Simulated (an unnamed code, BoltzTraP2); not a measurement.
# BaAlSiH: deformation potentials from strained cells

What does a small strain do to the gap and valleys of BaAlSiH? The cell was relaxed beforehand at this level; its volume lies 7.6 % under that of the starting entry.

Calculated with the unnamed code; DFT LDA, scalar-relativistic, plane waves, PAW.

## Step 1: The structure

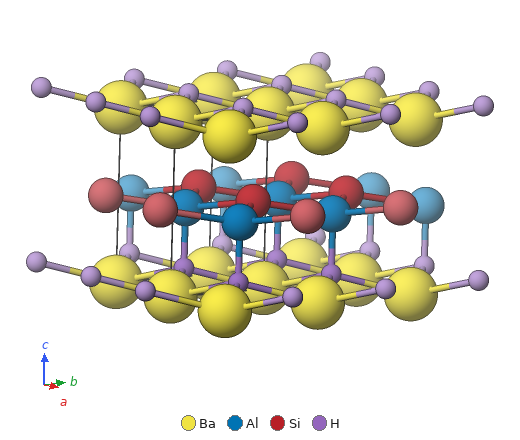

The cell as given, slightly off an axis (barium yellow, aluminium blue, silicon red, hydrogen purple). 2×2×1 cells are drawn. Some periodic images of atoms are drawn too.

Coordinates:

```cif
data_structure
_symmetry_space_group_name_H-M 'P 1'
_symmetry_Int_Tables_number 1
_cell_length_a 4.2676
_cell_length_b 4.2676
_cell_length_c 5.0171
_cell_angle_alpha 90.000
_cell_angle_beta 90.000
_cell_angle_gamma 120.000
_cell_volume 79.13
loop_
_atom_site_label
_atom_site_type_symbol
_atom_site_fract_x
_atom_site_fract_y
_atom_site_fract_z
_atom_site_occupancy
Ba1 Ba 0.00000 0.00000 0.00515 1
Al2 Al 0.66667 0.33333 0.46989 1
Si3 Si 0.33333 0.66667 0.54435 1
H4 H 0.66667 0.33333 0.12351 1
```

## Step 2: Tight relaxation

The runs that follow take small differences, which need a base closer to rest than an ordinary relaxation gives.

Input file input.yaml:

```yaml
crystal:
  lattice:
    - [4.2675821605, 0.0, 0.0]
    - [-2.1337910802, 3.6958345637, 0.0]
    - [0.0, 0.0, 5.0170825539]
  atoms:
    - { symbol: Ba, position: [0.0, 0.0, 0.0051501861] }
    - { symbol: Al, position: [0.6666666667, 0.3333333333, 0.4698907594] }
    - { symbol: Si, position: [0.3333333333, 0.6666666667, 0.5443505723] }
    - { symbol: H, position: [0.6666666667, 0.3333333333, 0.1235094823] }
kpoints:
  mp_grid: { grid: [9, 9, 8] }
hamiltonian:
  xc: lda
scf:
  occupations: { method: fixed }
output:
  forces: true
  stress: true
  eigenvalues: true
relax:
  adjacent_minimum: "off"
  f_tol: 0.001
  max_steps: 60
  cell: { stress_tol: 0.01 }
```

Launch:

```bash
dft run input.yaml --threads 2 --pin off --max-ram 5120MiB --backend cpu --events-out ev --progress --plain --runs-dir out
```

Numbers of over 12 decimals in the logs are rounded to 6 here.

The log of the run:

```text
Engine: dft, aarch64-unknown-linux-gnu
Pseudopotentials: kind: paw
Pseudopotential: Ba, paw, valence charge 10, recommended cutoff 420 eV (normal), Ba.paw
Pseudopotential: Al, paw, valence charge 3, recommended cutoff 420 eV (normal), Al.paw
Pseudopotential: Si, paw, valence charge 4, recommended cutoff 420 eV (normal), Si.paw
[...]
cell:  # Å, volume = 79.1019 Å³
    - [4.267333, -2.8865883222510555e-11, 0]
    - [-2.133666, 3.695618, 0]
    - [0, 0, 5.015835]
  atoms:
    - { symbol: Ba, position: [-3.237850539335929e-17, -1.84977180918496e-17, 0.0052696] }
    - { symbol: Al, position: [0.666667, 0.333333, 0.469830] }
    - { symbol: Si, position: [0.333333, 0.666667, 0.544425] }
    - { symbol: H, position: [0.666667, 0.333333, 0.123376] }
[key lines of the parts left out:]
SCF converged after 4 iterations
Free energy (F): -6918.770264 eV
Fermi energy:    7.407910 eV
P = ⅓ Tr σ = -0.0047 GPa (-0.047 kbar)
```

Wall time 22 s (2 threads of Arm Neoverse V2, shared host); peak memory 0.43 GiB; 43 s of CPU time.

Little changed from the start: no atom moved by 0.005 Å and no cell edge by 0.1 %.

This step gave:

* free energy: -6918.7703 eV
* pressure: -0.004706 GPa
* energy per atom: -1729.6926 eV
* volume per atom: 19.78 Å³
* VBM k: 0, 0, -0.5
* CBM k: 0, 0.4444, 0.125
* gap on the ground-state mesh: 0.6327 eV
* direct gap on the ground-state mesh: 1.263 eV

## Step 3: Effective masses

Central differences along 13 directions give the curvature at each extremum. Two step lengths are used, which the caption names.

Input file input.yaml:

```yaml
crystal:
  lattice:
    - [4.2673325918, 0.0, 0.0]
    - [-2.1336662959, 3.6956184309, 0.0]
    - [0.0, 0.0, 5.0158353459]
  atoms:
    - { symbol: Ba, position: [0.0, 0.0, 0.0052695987] }
    - { symbol: Al, position: [0.6666666667, 0.3333333333, 0.469830063] }
    - { symbol: Si, position: [0.3333333333, 0.6666666667, 0.5444254586] }
    - { symbol: H, position: [0.6666666667, 0.3333333333, 0.1233758799] }
kpoints:
  mp_grid: { grid: [9, 9, 8] }
hamiltonian:
  xc: lda
scf:
  occupations: { method: gaussian, width: 0.01 }
  n_extra_bands: 10
output:
  eigenvalues: true
  eigenstates:
    kpoints:
      - [0.0, 0.453529729, 0.176087352]
      - [0.005433337, 0.45081306, 0.176087352]
      - [0.0, 0.458235136, 0.176087352]
      - [0.0, 0.453529729, 0.182473712]
      - [0.003841949, 0.45493598, 0.176087352]
      - [0.003841949, 0.448281529, 0.176087352]
      - [0.003841949, 0.451608754, 0.18060319]
      - [0.003841949, 0.451608754, 0.171571513]
      [... 204 more points cut here ...]
checkpoint:
  read: start.run
  write: ck
  compress: false
  write_wavefunctions: false
  write_every: 100000
```

The log of the run:

```text
[...]
Crystal: 4 atoms, lattice volume = 79.102 Å³
Basis set: ecut = 420 eV, 1511 PW (Γ)
Bands: 19, of which v1, the nominal top of the filled ones, is band 9 counted from 1 (8 counted from 0)
Symmetry: 6 space group operations
[...]
k-points: 81 of 648 (time reversal used)
[...]
--- Band table (eV; the first three rows and the last of 81) ---
  k-point 0: bands = [... 5 lower, 3.3755, 6.6871, 6.7412, 6.7412, 8.6593, 10.4377, 10.4377, 11.6980, ... 6 higher]
  k-point 1: bands = [... 5 lower, 3.2204, 6.7727, 6.7878, 6.7878, 8.7475, 10.0565, 10.0565, 11.3238, ... 6 higher]
  k-point 2: bands = [... 5 lower, 2.8289, 6.9117, 6.9117, 6.9997, 8.9955, 9.5256, 9.5256, 10.6398, ... 6 higher]
  k-point 80: bands = [... 5 lower, 1.4972, 4.4120, 5.1641, 6.9639, 10.5327, 11.5427, 11.9116, 12.2965, ... 6 higher]
[key lines of the parts left out:]
SCF converged after 3 iterations
Free energy (F): -6918.770264 eV
Fermi energy:    7.724114 eV
```

It took 16 s on 2 threads; peak memory 0.43 GiB.

This step gave:

| Quantity | Value |
| --- | --- |
| gap | 0.5964 eV |
| least direct gap at the extrema | 1.214 eV |

Principal masses from central differences at 0.008 and 0.03 1/Å; none where several bands meet, where no mass tensor could be fitted or where the gap at the point is too small for a parabola. Band extrema:

```
      band          point      k1      k2      k3  valleys in the zone  degeneracy  E - E_VBM (eV)  direct gap there (eV)  m1 (m_e)  m2 (m_e)  m3 (m_e)  DOS mass of one valley (m_e)  conductivity mass (m_e)  non-parabolicity (1/eV)
conduction  (0,0.45,0.18)       0  0.4535  0.1761                    6           1          0.5964                  1.214     0.141     0.329     0.866                         0.342                    0.265                        -
conduction              Γ       0       0       0                    1           1           1.251                  1.918     0.141     0.141      1.06                         0.276                    0.198                        -
   valence              A       0       0    -0.5                    1           1               0                  1.648         -         -         -                             -                        -                        -
   valence              H  0.3333  0.3333    -0.5                    2           1          -0.444                  3.569      0.77      0.77      1.65                         0.993                    0.937                        -
```

The refined gap is 0.596 eV, 36 meV under the value on the ground-state mesh, which misses an extremum. Spin–orbit coupling is left out, and with these heavy atoms it can move the edges and change the masses.

## Step 4: Strained cell: uniform, +0.5 %

Uniform scaling of the cell gives the volume potentials and the stiffness against it.

The cell differs from the one that the last finished run ended in (a 4.267 → 4.289 Å, b 4.267 → 4.289 Å, c 5.016 → 5.041 Å).

Input file input.yaml:

```yaml
crystal:
  lattice:
    - [4.2886692548, 0.0, 0.0]
    - [-2.1443346274, 3.7140965231, 0.0]
    - [0.0, 0.0, 5.0409145226]
  atoms:
    - { symbol: Ba, position: [0.0, 0.0, 0.0052695987] }
    - { symbol: Al, position: [0.6666666667, 0.3333333333, 0.469830063] }
    - { symbol: Si, position: [0.3333333333, 0.6666666667, 0.5444254586] }
    - { symbol: H, position: [0.6666666667, 0.3333333333, 0.1233758799] }
kpoints:
  mp_grid: { grid: [6, 6, 4] }
hamiltonian:
  xc: lda
scf:
  occupations: { method: gaussian, width: 0.01 }
  n_extra_bands: 7
output:
  forces: true
  stress: true
  eigenvalues: true
  eigenstates:
    kpoints:
      - [-0.453529729, 0.453529729, -0.176087352]
      - [0.0, -0.453529729, -0.176087352]
      - [-0.453529729, 0.0, 0.176087352]
      - [0.0, 0.0, 0.0]
      - [0.0, 0.0, 0.5]
  write_potential: true
  volumetric_format: npy
relax:
  adjacent_minimum: "off"
  f_tol: 0.002
  max_steps: 30
```

The log of the run:

```text
[...]
--- Relaxed structure (7 steps of the walk, 5 accepted, 0 SCFs on fresh bases) ---
  F+E_penalty+E_count = -6918.76138399 eV   max|allowed force component| = 6.274e-4 eV/Å
  atoms:
    - { symbol: Ba, position: [-3.241231227329389e-17, -1.8503717076008884e-17, 0.00491548] }
    - { symbol: Al, position: [0.666667, 0.333333, 0.469428] }
    - { symbol: Si, position: [0.333333, 0.666667, 0.544024] }
    - { symbol: H, position: [0.666667, 0.333333, 0.124533] }
[key lines of the parts left out:]
SCF converged after 4 iterations
Free energy (F): -6918.761384 eV
Fermi energy:    7.601965 eV
P = ⅓ Tr σ = -0.8834 GPa (-8.834 kbar)
```

Run time: 10 s. Hardware: 2 threads; peak memory 0.36 GiB; 20 s of CPU time.

Step by step:

```
step  energy less that of the first step (eV)  largest force component (eV/Å)
   1                                   0.0000                          0.0427
   2                                  -0.0001                          0.0181
   3                                   0.0000                          0.0256
   4                                  -0.0001                          0.0181
   5                                   0.0000                          0.0256
   6                                  -0.0002                          0.0074
   7                                  -0.0002                          0.0006
```

Relaxation steps 3, 5 were tried and not accepted.

Forces are held to the 6 operations that the run works with; a distortion that breaks them can't arise in this run.

The relaxed structure:

```cif
data_structure
_symmetry_space_group_name_H-M 'P 1'
_symmetry_Int_Tables_number 1
_cell_length_a 4.2887
_cell_length_b 4.2887
_cell_length_c 5.0409
_cell_angle_alpha 90.000
_cell_angle_beta 90.000
_cell_angle_gamma 120.000
_cell_volume 80.29
loop_
_atom_site_label
_atom_site_type_symbol
_atom_site_fract_x
_atom_site_fract_y
_atom_site_fract_z
_atom_site_occupancy
Ba1 Ba 0.00000 0.00000 0.00492 1
Al2 Al 0.66667 0.33333 0.46943 1
Si3 Si 0.33333 0.66667 0.54402 1
H4 H 0.66667 0.33333 0.12453 1
```

A gap read on the k-mesh alone can miss the band edges.

From the run's Fermi level; bands 1 to 9 are filled. Levels at the listed points:

```
     k1       k2       k3  band 7 (eV)  band 8 (eV)  band 9 (eV)  band 10 (eV)  band 11 (eV)  band 12 (eV)
-0.4535   0.4535  -0.1761       -3.244       -1.725      -0.9406        0.2506         2.202         2.992
      0  -0.4535  -0.1761       -3.244       -1.725      -0.9406        0.2506         2.202         2.992
-0.4535        0   0.1761       -3.244       -1.725      -0.9406        0.2506         2.202         2.992
      0        0        0       -1.062      -0.9965      -0.9965        0.8685          2.67          2.67
      0        0      0.5      -0.6179      -0.6179      -0.3454         1.307         1.307         1.472
```

The pressure is -0.88 GPa.

## Step 5: Strained cell: uniform, -0.5 %

The opposite sign, so that central differences cancel the even orders.

The cell differs from the one that the last finished run ended in (a 4.289 → 4.246 Å, b 4.289 → 4.246 Å, c 5.041 → 4.991 Å).

Changes to input.yaml since step 4:

```diff
@@ -2,5 +2,5 @@
   lattice:
-    - [4.2886692548, 0.0, 0.0]
-    - [-2.1443346274, 3.7140965231, 0.0]
-    - [0.0, 0.0, 5.0409145226]
+    - [4.2459959288, 0.0, 0.0]
+    - [-2.1229979644, 3.6771403388, 0.0]
+    - [0.0, 0.0, 4.9907561692]
   atoms:
```

The log of the run:

```text
[...]
Crystal: 4 atoms, lattice volume = 77.921 Å³
Basis set: ecut = 420 eV, 1511 PW (Γ)
Bands: 16, of which v1, the nominal top of the filled ones, is band 9 counted from 1 (8 counted from 0)
Symmetry: 6 space group operations
[...]
k-points: 24 of 144 (time reversal used)
[...]
k-point 23: bands = [... 5 lower, 1.6241, 4.5664, 5.3094, 7.1235, 10.7221, 11.7588, 12.0960, 12.5045, ... 3 higher]
--- Relaxed structure (4 steps of the walk, 3 accepted, 0 SCFs on fresh bases) ---
  F+E_penalty+E_count = -6918.76136578 eV   max|allowed force component| = 7.490e-5 eV/Å
  atoms:
[...]
- { symbol: Al, position: [0.666667, 0.333333, 0.470493] }
    - { symbol: Si, position: [0.333333, 0.666667, 0.544002] }
    - { symbol: H, position: [0.666667, 0.333333, 0.122869] }
[key lines of the parts left out:]
SCF converged after 5 iterations
Free energy (F): -6918.761366 eV
Fermi energy:    7.915432 eV
P = ⅓ Tr σ = 0.9366 GPa (9.366 kbar)
```

Wall time 6.4 s (2 threads); peak memory 0.36 GiB; 12 s of CPU time.

Hardly anything moved in the relaxation; the energy changed by under 0.2 meV an atom.

From the run's Fermi level; bands 1 to 9 are filled. Levels at the listed points:

```
     k1       k2       k3  band 7 (eV)  band 8 (eV)  band 9 (eV)  band 10 (eV)  band 11 (eV)  band 12 (eV)
-0.4535   0.4535  -0.1761        -3.28       -1.763      -0.9929        0.2443         2.257         3.021
      0  -0.4535  -0.1761        -3.28       -1.763      -0.9929        0.2443         2.257         3.021
-0.4535        0   0.1761        -3.28       -1.763      -0.9929        0.2443         2.257         3.021
      0        0        0       -1.072       -1.032       -1.032        0.9314         2.693         2.693
      0        0      0.5      -0.6395      -0.6395      -0.3537         1.293         1.293         1.632
```

The pressure is 0.94 GPa.

## Step 6: Strained cell: along x, +0.5 %

A stretch along x gives the potentials and stresses for that axis.

The cell differs from the one that the last finished run ended in (a 4.246 → 4.289 Å, b 4.246 → 4.273 Å, c 4.991 → 5.016 Å).

Changes to input.yaml since step 5:

```diff
@@ -2,5 +2,5 @@
   lattice:
-    - [4.2459959288, 0.0, 0.0]
-    - [-2.1229979644, 3.6771403388, 0.0]
-    - [0.0, 0.0, 4.9907561692]
+    - [4.2886692548, 0.0, 0.0]
+    - [-2.1443346274, 3.6956184309, 0.0]
+    - [0.0, 0.0, 5.0158353459]
   atoms:
```

The log of the run:

```text
[...]
Crystal: 4 atoms, lattice volume = 79.497 Å³
Basis set: ecut = 420 eV, 1519 PW (Γ)
Bands: 16, of which v1, the nominal top of the filled ones, is band 9 counted from 1 (8 counted from 0)
Symmetry: 2 space group operations
[...]
k-points: 47 of 144 (time reversal used)
[...]
--- Relaxed structure (5 steps of the walk, 4 accepted, 0 SCFs on fresh bases) ---
  F+E_penalty+E_count = -6918.76395433 eV   max|allowed force component| = 2.121e-4 eV/Å
  atoms:
    - { symbol: Ba, position: [0.000403825, 0.000807651, 0.00525263] }
    - { symbol: Al, position: [0.666619, 0.333238, 0.470018] }
    - { symbol: Si, position: [0.333008, 0.666017, 0.543976] }
    - { symbol: H, position: [0.666635, 0.333270, 0.123655] }
[key lines of the parts left out:]
SCF converged after 3 iterations
Free energy (F): -6918.763954 eV
Fermi energy:    7.699911 eV
P = ⅓ Tr σ = -0.3475 GPa (-3.475 kbar)
```

Run time: 15 s. Hardware: 2 threads; peak memory 0.4 GiB; 29 s of CPU time.

No atom moved by 0.005 Å in the relaxation.

From the run's Fermi level; bands 1 to 9 are filled. Levels at the listed points:

```
     k1       k2       k3  band 7 (eV)  band 8 (eV)  band 9 (eV)  band 10 (eV)  band 11 (eV)  band 12 (eV)
-0.4535   0.4535  -0.1761       -3.246       -1.725      -0.9496        0.2606         2.229         3.016
      0  -0.4535  -0.1761       -3.244       -1.761      -0.9511        0.2336         2.228          2.99
-0.4535        0   0.1761       -3.246       -1.725      -0.9496        0.2606         2.229         3.016
      0        0        0       -1.052        -1.03      -0.9962        0.8798         2.665         2.688
      0        0      0.5      -0.6404      -0.6149      -0.3389         1.281         1.304         1.522
```

## Step 7: Strained cell: along x, -0.5 %

The opposite sign, so that central differences cancel the even orders.

The cell differs from the one that the last finished run ended in (a 4.289 → 4.246 Å, b 4.273 → 4.262 Å, γ 120.1 → 119.9°).

Changes to input.yaml since step 6:

```diff
@@ -2,4 +2,4 @@
   lattice:
-    - [4.2886692548, 0.0, 0.0]
-    - [-2.1443346274, 3.6956184309, 0.0]
+    - [4.2459959288, 0.0, 0.0]
+    - [-2.1229979644, 3.6956184309, 0.0]
     - [0.0, 0.0, 5.0158353459]
```

The log of the run:

```text
[...]
Crystal: 4 atoms, lattice volume = 78.706 Å³
Basis set: ecut = 420 eV, 1511 PW (Γ)
Bands: 16, of which v1, the nominal top of the filled ones, is band 9 counted from 1 (8 counted from 0)
Symmetry: 2 space group operations
[...]
k-points: 47 of 144 (time reversal used)
[...]
--- Relaxed structure (6 steps of the walk, 5 accepted, 0 SCFs on fresh bases) ---
  F+E_penalty+E_count = -6918.76377821 eV   max|allowed force component| = 9.939e-4 eV/Å
  atoms:
    - { symbol: Ba, position: [-0.000417452, -0.000834905, 0.00521166] }
    - { symbol: Al, position: [0.666691, 0.333382, 0.469916] }
    - { symbol: Si, position: [0.333653, 0.667305, 0.544018] }
    - { symbol: H, position: [0.666741, 0.333481, 0.123755] }
[key lines of the parts left out:]
SCF converged after 2 iterations
Free energy (F): -6918.763778 eV
Fermi energy:    7.805008 eV
P = ⅓ Tr σ = 0.3490 GPa (3.490 kbar)
```

The job ended after 17 s (2 threads; peak memory 0.4 GiB; 33 s of CPU time).

Hardly anything moved in the relaxation; the energy changed by under 0.2 meV an atom.

From the run's Fermi level; bands 1 to 9 are filled. Levels at the listed points:

```
     k1       k2       k3  band 7 (eV)  band 8 (eV)  band 9 (eV)  band 10 (eV)  band 11 (eV)  band 12 (eV)
-0.4535   0.4535  -0.1761       -3.268       -1.753      -0.9734        0.2444          2.24         3.007
      0  -0.4535  -0.1761       -3.271       -1.716      -0.9716        0.2711         2.241         3.034
-0.4535        0   0.1761       -3.268       -1.753      -0.9734        0.2444          2.24         3.007
      0        0        0       -1.073       -1.023      -0.9876        0.9302         2.685         2.708
      0        0      0.5      -0.6333      -0.6061      -0.3499         1.295          1.33         1.601
```

## Step 8: Strained cell: along z, +0.5 %

A stretch along z gives the potentials and stresses for that axis.

The cell differs from the one that the last finished run ended in (a 4.246 → 4.267 Å, c 5.016 → 5.041 Å; other edges change by under 0.2 %).

Changes to input.yaml since step 7:

```diff
@@ -2,5 +2,5 @@
   lattice:
-    - [4.2459959288, 0.0, 0.0]
-    - [-2.1229979644, 3.6956184309, 0.0]
-    - [0.0, 0.0, 5.0158353459]
+    - [4.2673325918, 0.0, 0.0]
+    - [-2.1336662959, 3.6956184309, 0.0]
+    - [0.0, 0.0, 5.0409145226]
   atoms:
```

The log of the run:

```text
[...]
Crystal: 4 atoms, lattice volume = 79.497 Å³
Basis set: ecut = 420 eV, 1511 PW (Γ)
Bands: 16, of which v1, the nominal top of the filled ones, is band 9 counted from 1 (8 counted from 0)
Symmetry: 6 space group operations
[...]
k-points: 24 of 144 (time reversal used)
[...]
k-point 23: bands = [... 5 lower, 1.4539, 4.3725, 5.1083, 6.9159, 10.4569, 11.4776, 11.8510, 12.2156, ... 3 higher]
--- Relaxed structure (5 steps of the walk, 5 accepted, 0 SCFs on fresh bases) ---
  F+E_penalty+E_count = -6918.76414383 eV   max|allowed force component| = 1.313e-3 eV/Å
  atoms:
[...]
- { symbol: Al, position: [0.666667, 0.333333, 0.469315] }
    - { symbol: Si, position: [0.333333, 0.666667, 0.544091] }
    - { symbol: H, position: [0.666667, 0.333333, 0.124621] }
[key lines of the parts left out:]
SCF converged after 4 iterations
Free energy (F): -6918.764144 eV
Fermi energy:    7.702549 eV
P = ⅓ Tr σ = -0.2147 GPa (-2.147 kbar)
```

Wall time 8 s (2 threads); peak memory 0.36 GiB; 15 s of CPU time.

From the run's Fermi level; bands 1 to 9 are filled. Levels at the listed points:

```
     k1       k2       k3  band 7 (eV)  band 8 (eV)  band 9 (eV)  band 10 (eV)  band 11 (eV)  band 12 (eV)
-0.4535   0.4535  -0.1761       -3.264       -1.725      -0.9597        0.2559         2.217         3.003
      0  -0.4535  -0.1761       -3.264       -1.725      -0.9597        0.2559         2.217         3.003
-0.4535        0   0.1761       -3.264       -1.725      -0.9597        0.2559         2.217         3.003
      0        0        0        -1.08      -0.9852      -0.9852        0.9227         2.693         2.693
      0        0      0.5      -0.6066      -0.6066      -0.3527         1.329         1.329         1.556
```

(Continued in part 2 of 2.)

[Launcher and loader lines and one remark on files are left out of these logs.]

[Logs are printed without paths, hosts, clocks, repeated set-up lines and the standing remarks that a program may print on its own settings, such as how far it seeks lower states.]

[Hosts, paths, dates, database ids (printed as entryN), source tags and the programs' standing remarks are cut or masked in the printed files.]
